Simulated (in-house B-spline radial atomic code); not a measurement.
# U⁴⁺: excited configurations

Wanted: excitation energies of U⁴⁺ as differences of total energies (ΔSCF).

The numbers are computed with in-house B-spline radial atomic code version 1 (Dirac-Hartree-Fock, average of configuration, Fermi nucleus, basis-set limit), except any that are marked as measured or tabulated.

### 1 The system

| Item | Value |
| --- | --- |
| element | uranium (Z = 92) |
| charge | +4 |
| electrons | 88 |
| configuration | [Rn] 5f2 |
| Hamiltonian | Dirac-Coulomb |
| nucleus | Fermi, rms radius 5.857 fm |

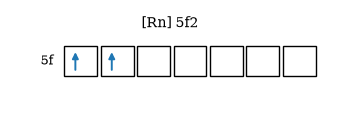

Occupation of the outer shells (arrows by Hund's rule).

The boxes draw the filling by Hund's rule, which heavy ions in jj coupling don't follow; these runs average over all states of the configuration.

Input settings:

```ini
Z = 92
electrons = 88.0
configuration = [Rn] 5f2
hamiltonian = dirac
method = hf
spin_polarised = False
nucleus = fermi
rms_radius = 5.8571
mass_number = 238
atomic_mass = 238.050786936
speed_of_light = 137.035999084
```

The reference is known from an earlier run: -28049.884650 hartree in all. Up to eight levels, counted from the top:

```csv
orbital,occupation,energy (eV),<r> (bohr)
5p3/2,4,-258.51,0.7731
5d3/2,4,-156.21,0.8664
5d5/2,6,-147.74,0.8935
6s1/2,2,-94.291,1.467
6p1/2,2,-71.816,1.602
6p3/2,4,-61.132,1.788
5f5/2,0.857143,-46.506,1.299
5f7/2,1.14286,-45.670,1.323
```

### 2 [Rn] 5f1 8g1

The settings differ from step 1 so:

```diff
@@ -2,3 +2,3 @@
 electrons = 88.0
-configuration = [Rn] 5f2
+configuration = [Rn] 5f1 8g1
 hamiltonian = dirac
```

The program writes no log. Results of the run, from its result record (rounded, main fields):

```text
{
  "status": "converged",
  "iterations": 9,
  "energy [hartree]": {"total": -28048.4488493, "kinetic": 34278.4961715, "nuclear": -72156.1377539, "coulomb": 10292.8861458, "exact_exchange": -463.693412805},
  "breit [hartree]": {"gaunt": 42.02953, "retardation": -4.431939, "frequency_dependence": -1.004314},
  "qed [hartree]": {"self_energy": 33.87897, "uehling": -8.439837, "wichmann_kroll": 0.449604},
  "total_with_corrections [hartree]": -27985.9300325,
  "orbitals [hartree, bohr; first row names the columns]": [
    ["name", "occ", "eps", "<r>"],
    ["1s1/2", 2.0, -4281.0609, 0.013658],
    ["2s1/2", 2.0, -808.1309, 0.05653],
    ["2p1/2", 2.0, -778.36412, 0.045834],
    ["2p3/2", 4.0, -637.56588, 0.056022],
    ["3s1/2", 2.0, -208.62228, 0.14705],
    ["3p1/2", 2.0, -195.11635, 0.13828],
    ["3p3/2", 4.0, -162.34055, 0.15654],
    ["3d3/2", 4.0, -141.03228, 0.13521],
    ["3d5/2", 6.0, -134.43369, 0.14061],
    ["4s1/2", 2.0, -56.333687, 0.3198],
    ["4p1/2", 2.0, -50.204894, 0.31836],
    ["4p3/2", 4.0, -41.550334, 0.35338],
    ["4d3/2", 4.0, -31.740342, 0.35051],
    ["4d5/2", 6.0, -30.137107, 0.36121],
    ["5s1/2", 2.0, -14.585887, 0.67054],
    ["5p1/2", 2.0, -12.108712, 0.69748],
    ["5p3/2", 4.0, -10.060729, 0.77109],
    ["4f5/2", 6.0, -17.208396, 0.35131],
    ["4f7/2", 8.0, -16.796288, 0.35661],
    ["5d3/2", 4.0, -6.2802945, 0.86169],
    ["5d5/2", 6.0, -5.9660361, 0.88816],
    ["6s1/2", 2.0, -3.9352911, 1.4411],
    ["6p1/2", 2.0, -3.0820257, 1.5627],
    ["6p3/2", 4.0, -2.6621018, 1.7324],
    ["5f5/2", 0.42857, -2.2148348, 1.2402],
    ["5f7/2", 0.57143, -2.1811578, 1.26],
    ["8g7/2", 0.44444, -0.19861213, 16.776],
    ["8g9/2", 0.55556, -0.19871982, 16.765]
  ],
  "sum_r [bohr^k]": {"-1": 784.4548, "1": 59.81224, "2": 363.162},
  "energy_minus_base [hartree]": 1.43580031,
  "energy_minus_base_with_corrections [hartree]": 1.44121393
}
```

It took 2.4 s on 1 thread, shared host.

energy_minus_base is the energy less that of the reference run.

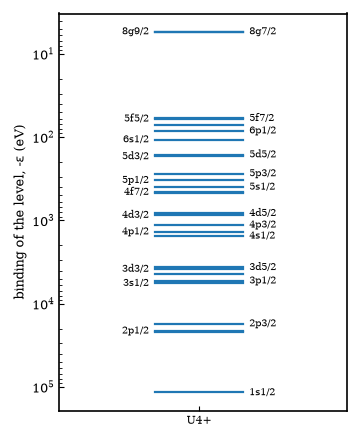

Orbital energies of this run on a logarithmic scale.

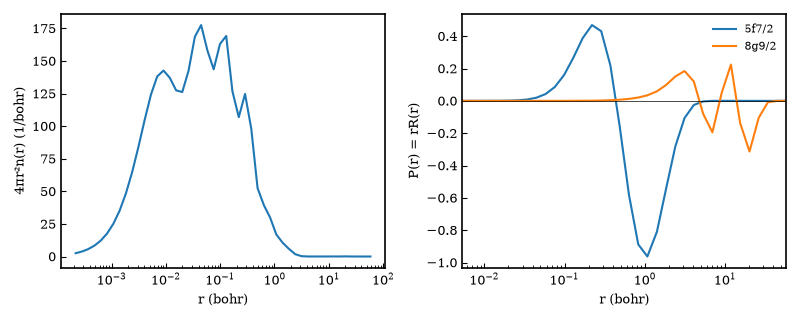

Radial density (left) and the radial functions of 5f7/2, 8g9/2 (right).

On the record's full grid the radial density has clear maxima near r = 0.0090, 0.044, 0.13, 0.29, 7.0, 12, 20 bohr.

X-ray form factor of the spherical density:

```csv
sinθ/λ (1/Å),f (electrons)
0,88.000
0.1,83.992
0.2,76.683
0.3,68.523
0.4,61.374
0.6,50.338
0.8,41.921
1,35.438
1.4,26.167
1.8,19.886
2.5,14.342
4,8.824
6,5.133
```

### 3 Configuration [Rn] 5f1 7d1

The settings differ from step 2 so:

```diff
@@ -2,3 +2,3 @@
 electrons = 88.0
-configuration = [Rn] 5f1 8g1
+configuration = [Rn] 5f1 7d1
 hamiltonian = dirac
```

From the record:

```text
{
  "status": "converged",
  "iterations": 9,
  "energy [hartree]": {"total": -28048.977206, "kinetic": 34278.9956532, "nuclear": -72171.3489994, "coulomb": 10307.1004577, "exact_exchange": -463.724317621},
  "breit [hartree]": {"gaunt": 42.02959, "retardation": -4.431957, "frequency_dependence": -1.004302},
  "qed [hartree]": {"self_energy": 33.87887, "uehling": -8.439815, "wichmann_kroll": 0.4496028},
  "total_with_corrections [hartree]": -27986.4584201,
  "orbitals [hartree, bohr; first row names the columns]": [
    ["name", "occ", "eps", "<r>"],
    ["1s1/2", 2.0, -4280.8951, 0.013658],
    ["2s1/2", 2.0, -807.96475, 0.05653],
    ["2p1/2", 2.0, -778.19799, 0.045834],
    ["2p3/2", 4.0, -637.39976, 0.056022],
    ["3s1/2", 2.0, -208.45688, 0.14705],
    ["3p1/2", 2.0, -194.95091, 0.13828],
    ["3p3/2", 4.0, -162.17524, 0.15654],
    ["3d3/2", 4.0, -140.86687, 0.13521],
    ["3d5/2", 6.0, -134.26831, 0.14061],
    ["4s1/2", 2.0, -56.169177, 0.3198],
    ["4p1/2", 2.0, -50.040436, 0.31836],
    ["4p3/2", 4.0, -41.385997, 0.35339],
    ["4d3/2", 4.0, -31.576173, 0.35051],
    ["4d5/2", 6.0, -29.972978, 0.36121],
    ["5s1/2", 2.0, -14.423457, 0.67058],
    ["5p1/2", 2.0, -11.946621, 0.69753],
    ["5p3/2", 4.0, -9.8990002, 0.77116],
    ["4f5/2", 6.0, -17.044115, 0.35133],
    ["4f7/2", 8.0, -16.632026, 0.35662],
    ["5d3/2", 4.0, -6.1193121, 0.86184],
    ["5d5/2", 6.0, -5.8052072, 0.88834],
    ["6s1/2", 2.0, -3.7792482, 1.4429],
    ["6p1/2", 2.0, -2.9283505, 1.5651],
    ["6p3/2", 4.0, -2.5104516, 1.7357],
    ["5f5/2", 0.42857, -2.0560676, 1.2435],
    ["5f7/2", 0.57143, -2.022558, 1.2635],
    ["7d3/2", 0.4, -0.73416416, 4.6974],
    ["7d5/2", 0.6, -0.72267529, 4.7819]
  ],
  "sum_r [bohr^k]": {"-1": 784.6201, "1": 47.81783, "2": 68.83671},
  "energy_minus_base [hartree]": 0.907443595,
  "energy_minus_base_with_corrections [hartree]": 0.912826318
}
```

It took 2.1 s on 1 thread, shared host.

### 4 [Rn] 5f1 10f1

The settings differ from step 3 so:

```diff
@@ -2,3 +2,3 @@
 electrons = 88.0
-configuration = [Rn] 5f1 7d1
+configuration = [Rn] 5f1 10f1
 hamiltonian = dirac
```

From the record:

```text
{
  "status": "converged",
  "iterations": 12,
  "energy [hartree]": {"total": -28048.435522, "kinetic": 34278.4774911, "nuclear": -72155.2611302, "coulomb": 10292.0437094, "exact_exchange": -463.695592272},
  "breit [hartree]": {"gaunt": 42.0295, "retardation": -4.431935, "frequency_dependence": -1.004312},
  "qed [hartree]": {"self_energy": 33.87896, "uehling": -8.439835, "wichmann_kroll": 0.4496039},
  "total_with_corrections [hartree]": -27985.916744,
  "orbitals [hartree, bohr; first row names the columns]": [
    ["name", "occ", "eps", "<r>"],
    ["1s1/2", 2.0, -4281.0704, 0.013658],
    ["2s1/2", 2.0, -808.14024, 0.05653],
    ["2p1/2", 2.0, -778.3735, 0.045834],
    ["2p3/2", 4.0, -637.57523, 0.056022],
    ["3s1/2", 2.0, -208.63151, 0.14705],
    ["3p1/2", 2.0, -195.12559, 0.13828],
    ["3p3/2", 4.0, -162.3498, 0.15654],
    ["3d3/2", 4.0, -141.04153, 0.13521],
    ["3d5/2", 6.0, -134.44294, 0.14061],
    ["4s1/2", 2.0, -56.343084, 0.3198],
    ["4p1/2", 2.0, -50.214294, 0.31836],
    ["4p3/2", 4.0, -41.559774, 0.35338],
    ["4d3/2", 4.0, -31.749785, 0.35051],
    ["4d5/2", 6.0, -30.146562, 0.36121],
    ["5s1/2", 2.0, -14.595704, 0.67055],
    ["5p1/2", 2.0, -12.118597, 0.6975],
    ["5p3/2", 4.0, -10.070747, 0.77111],
    ["4f5/2", 6.0, -17.217857, 0.35132],
    ["4f7/2", 8.0, -16.805756, 0.35661],
    ["5d3/2", 4.0, -6.2905145, 0.86173],
    ["5d5/2", 6.0, -5.9762991, 0.8882],
    ["6s1/2", 2.0, -3.9462035, 1.4412],
    ["6p1/2", 2.0, -3.0930574, 1.5629],
    ["6p3/2", 4.0, -2.6732586, 1.7326],
    ["5f5/2", 0.42857, -2.2244324, 1.2517],
    ["5f7/2", 0.57143, -2.1906944, 1.272],
    ["10f5/2", 0.42857, -0.18752698, 19.052],
    ["10f7/2", 0.57143, -0.18722183, 19.092]
  ],
  "sum_r [bohr^k]": {"-1": 784.4452, "1": 62.13056, "2": 452.6005},
  "energy_minus_base [hartree]": 1.44912765,
  "energy_minus_base_with_corrections [hartree]": 1.45450241
}
```

Run time: 4.5 s. Hardware: 1 thread, shared host.

### 5 [Xe] 4f13 5d10 5f2 5g1 6s2 6p6

The settings differ from step 4 so:

```diff
@@ -2,3 +2,3 @@
 electrons = 88.0
-configuration = [Rn] 5f1 10f1
+configuration = [Xe] 4f13 5d10 5f2 5g1 6s2 6p6
 hamiltonian = dirac
```

From the record:

```text
{
  "status": "converged",
  "iterations": 9,
  "energy [hartree]": {"total": -28034.5071747, "kinetic": 34267.185762, "nuclear": -72081.084182, "coulomb": 10239.7834829, "exact_exchange": -460.392237537},
  "breit [hartree]": {"gaunt": 42.03711, "retardation": -4.434074, "frequency_dependence": -1.005059},
  "qed [hartree]": {"self_energy": 33.88519, "uehling": -8.440919, "wichmann_kroll": 0.4496618},
  "total_with_corrections [hartree]": -27971.9784543,
  "orbitals [hartree, bohr; first row names the columns]": [
    ["name", "occ", "eps", "<r>"],
    ["1s1/2", 2.0, -4281.9017, 0.013658],
    ["2s1/2", 2.0, -809.04092, 0.056532],
    ["2p1/2", 2.0, -779.25825, 0.045836],
    ["2p3/2", 4.0, -638.47613, 0.056025],
    ["3s1/2", 2.0, -209.59926, 0.14703],
    ["3p1/2", 2.0, -196.08813, 0.13827],
    ["3p3/2", 4.0, -163.30839, 0.15651],
    ["3d3/2", 4.0, -141.99369, 0.13518],
    ["3d5/2", 6.0, -135.39654, 0.14057],
    ["4s1/2", 2.0, -57.090595, 0.31899],
    ["4p1/2", 2.0, -50.954263, 0.31743],
    ["4p3/2", 4.0, -42.2339, 0.35207],
    ["4d3/2", 4.0, -32.407358, 0.34873],
    ["4d5/2", 6.0, -30.786512, 0.35926],
    ["5s1/2", 2.0, -14.83969, 0.66427],
    ["5p1/2", 2.0, -12.339482, 0.6899],
    ["5p3/2", 4.0, -10.229958, 0.76197],
    ["4f5/2", 5.5714, -17.944276, 0.34761],
    ["4f7/2", 7.4286, -17.52516, 0.35273],
    ["5d3/2", 4.0, -6.4029923, 0.84722],
    ["5d5/2", 6.0, -6.0743407, 0.87298],
    ["5f5/2", 0.85714, -2.2057665, 1.192],
    ["5f7/2", 1.1429, -2.167253, 1.2112],
    ["5g7/2", 0.44444, -0.50543377, 5.3425],
    ["5g9/2", 0.55556, -0.50568656, 5.336],
    ["6s1/2", 2.0, -3.8796248, 1.4231],
    ["6p1/2", 2.0, -3.0125364, 1.5417],
    ["6p3/2", 4.0, -2.5794355, 1.7106]
  ],
  "sum_r [bohr^k]": {"-1": 783.639, "1": 48.72523, "2": 75.39654},
  "energy_minus_base [hartree]": 15.3774749,
  "energy_minus_base_with_corrections [hartree]": 15.3927922
}
```

It took 2.2 s on 1 thread, shared host.

### 6 [Xe] 4f14 5d10 5f2 6s2 6p5 7p1

The settings differ from step 5 so:

```diff
@@ -2,3 +2,3 @@
 electrons = 88.0
-configuration = [Xe] 4f13 5d10 5f2 5g1 6s2 6p6
+configuration = [Xe] 4f14 5d10 5f2 6s2 6p5 7p1
 hamiltonian = dirac
```

From the record:

```text
{
  "status": "converged",
  "iterations": 10,
  "energy [hartree]": {"total": -28048.5454379, "kinetic": 34277.7828458, "nuclear": -72184.7246257, "coulomb": 10321.6884867, "exact_exchange": -463.292144754},
  "breit [hartree]": {"gaunt": 42.02162, "retardation": -4.430797, "frequency_dependence": -1.003979},
  "qed [hartree]": {"self_energy": 33.87758, "uehling": -8.439659, "wichmann_kroll": 0.4495933},
  "total_with_corrections [hartree]": -27986.0342784,
  "orbitals [hartree, bohr; first row names the columns]": [
    ["name", "occ", "eps", "<r>"],
    ["1s1/2", 2.0, -4280.7434, 0.013658],
    ["2s1/2", 2.0, -807.79297, 0.056529],
    ["2p1/2", 2.0, -778.02989, 0.045833],
    ["2p3/2", 4.0, -637.2276, 0.056021],
    ["3s1/2", 2.0, -208.26601, 0.14705],
    ["3p1/2", 2.0, -194.76088, 0.13828],
    ["3p3/2", 4.0, -161.98422, 0.15654],
    ["3d3/2", 4.0, -140.67904, 0.13521],
    ["3d5/2", 6.0, -134.07978, 0.14061],
    ["4s1/2", 2.0, -55.979212, 0.31982],
    ["4p1/2", 2.0, -49.850235, 0.31839],
    ["4p3/2", 4.0, -41.19684, 0.35342],
    ["4d3/2", 4.0, -31.388613, 0.35053],
    ["4d5/2", 6.0, -29.785527, 0.36123],
    ["5s1/2", 2.0, -14.237579, 0.67136],
    ["5p1/2", 2.0, -11.76477, 0.69929],
    ["5p3/2", 4.0, -9.7242638, 0.77391],
    ["4f5/2", 6.0, -16.858532, 0.35134],
    ["4f7/2", 8.0, -16.446507, 0.35664],
    ["5d3/2", 4.0, -5.9641002, 0.86466],
    ["5d5/2", 6.0, -5.6529881, 0.89174],
    ["5f5/2", 0.85714, -1.9170498, 1.2681],
    ["5f7/2", 1.1429, -1.885845, 1.2891],
    ["6s1/2", 2.0, -3.6241757, 1.4504],
    ["6p1/2", 1.6667, -2.8177548, 1.5773],
    ["6p3/2", 3.3333, -2.4147461, 1.7521],
    ["7p1/2", 0.33333, -1.0664699, 3.4931],
    ["7p3/2", 0.66667, -0.98948629, 3.7765]
  ],
  "sum_r [bohr^k]": {"-1": 784.7655, "1": 46.51643, "2": 58.06727},
  "energy_minus_base [hartree]": 1.33921171,
  "energy_minus_base_with_corrections [hartree]": 1.33696806
}
```

Wall time 2.2 s (1 thread, shared host).

### 7 Run with [Rn] 5f1 6g1

The settings differ from step 6 so:

```diff
@@ -2,3 +2,3 @@
 electrons = 88.0
-configuration = [Xe] 4f14 5d10 5f2 6s2 6p5 7p1
+configuration = [Rn] 5f1 6g1
 hamiltonian = dirac
```

From the record:

```text
{
  "status": "converged",
  "iterations": 9,
  "energy [hartree]": {"total": -28048.6029185, "kinetic": 34278.6490859, "nuclear": -72161.9537047, "coulomb": 10298.3952976, "exact_exchange": -463.69359729},
  "breit [hartree]": {"gaunt": 42.02952, "retardation": -4.431937, "frequency_dependence": -1.004313},
  "qed [hartree]": {"self_energy": 33.87897, "uehling": -8.439837, "wichmann_kroll": 0.449604},
  "total_with_corrections [hartree]": -27986.084114,
  "orbitals [hartree, bohr; first row names the columns]": [
    ["name", "occ", "eps", "<r>"],
    ["1s1/2", 2.0, -4280.9977, 0.013658],
    ["2s1/2", 2.0, -808.06764, 0.05653],
    ["2p1/2", 2.0, -778.30087, 0.045834],
    ["2p3/2", 4.0, -637.50263, 0.056022],
    ["3s1/2", 2.0, -208.559, 0.14705],
    ["3p1/2", 2.0, -195.05308, 0.13828],
    ["3p3/2", 4.0, -162.27727, 0.15654],
    ["3d3/2", 4.0, -140.969, 0.13521],
    ["3d5/2", 6.0, -134.37041, 0.14061],
    ["4s1/2", 2.0, -56.270378, 0.3198],
    ["4p1/2", 2.0, -50.141587, 0.31836],
    ["4p3/2", 4.0, -41.48702, 0.35338],
    ["4d3/2", 4.0, -31.677033, 0.35051],
    ["4d5/2", 6.0, -30.073796, 0.36121],
    ["5s1/2", 2.0, -14.522506, 0.67054],
    ["5p1/2", 2.0, -12.045331, 0.69748],
    ["5p3/2", 4.0, -9.9973277, 0.77109],
    ["4f5/2", 6.0, -17.145087, 0.35131],
    ["4f7/2", 8.0, -16.732979, 0.35661],
    ["5d3/2", 4.0, -6.2168871, 0.86169],
    ["5d5/2", 6.0, -5.9026225, 0.88815],
    ["6s1/2", 2.0, -3.8717973, 1.4412],
    ["6p1/2", 2.0, -3.0186269, 1.5629],
    ["6p3/2", 4.0, -2.5988134, 1.7329],
    ["5f5/2", 0.42857, -2.151427, 1.2405],
    ["5f7/2", 0.57143, -2.1177581, 1.2603],
    ["6g7/2", 0.44444, -0.35263054, 8.5318],
    ["6g9/2", 0.55556, -0.35284302, 8.523]
  ],
  "sum_r [bohr^k]": {"-1": 784.518, "1": 51.57168, "2": 126.2843},
  "energy_minus_base [hartree]": 1.28173116,
  "energy_minus_base_with_corrections [hartree]": 1.28713243
}
```

Wall time 2.1 s (1 thread, shared host).

### 8 Energies above the reference

| net move | configuration | energy above the reference (eV) | with Breit, QED, recoil (eV) | largest <r> (bohr) |
| --- | --- | --- | --- | --- |
| 5f → 7d | [Rn] 5f1 7d1 | 24.693 | 24.839 | 4.78 |
| 5f → 6g | [Rn] 5f1 6g1 | 34.878 | 35.025 | 8.53 |
| 6p → 7p | [Xe] 4f14 5d10 5f2 6s2 6p5 7p1 | 36.442 | 36.381 | 3.78 |
| 5f → 8g | [Rn] 5f1 8g1 | 39.070 | 39.217 | 16.8 |
| 5f → 10f | [Rn] 5f1 10f1 | 39.433 | 39.579 | 19.1 |
| 4f → 5g | [Xe] 4f13 5d10 5f2 5g1 6s2 6p6 | 418.44 | 418.86 | 5.34 |

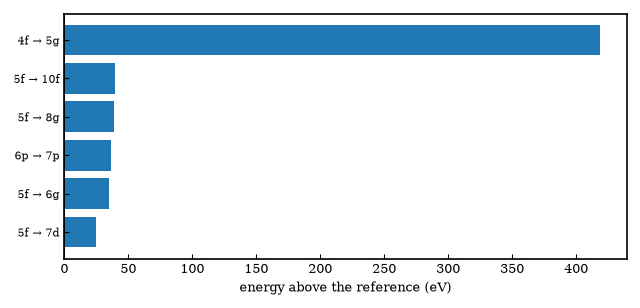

The configurations in order of energy, labelled by the net move of electrons.

Quantum defects of the promoted electron, δ = n − ζ/√(−2ε) with ζ = 5 and ε its orbital energy in hartree:

| promotion | δ |
| --- | --- |
| 5f → 7d | 2.854 |
| 6p → 7p | 3.491 |
| 5f → 8g | 0.068 |
| 5f → 10f | 1.832 |

The energies run from 24.693 eV (5f → 7d) to 418.44 eV (4f → 5g). 1 of them lies more than 2 % above the ionisation threshold that Koopmans' theorem gives (45.670 eV), where such states can decay by emitting an electron. Of those tabulated, the defect is largest for 7p (3.49) and least for 8g (0.07): low angular momentum penetrates the core, high angular momentum stays outside it. Two partly filled shells share a symmetry and can mix in the average, which may lower the energy, for: 6p → 7p; 5f → 10f; 4f → 5g. These are averages over configurations, without correlation, not spectroscopic levels.
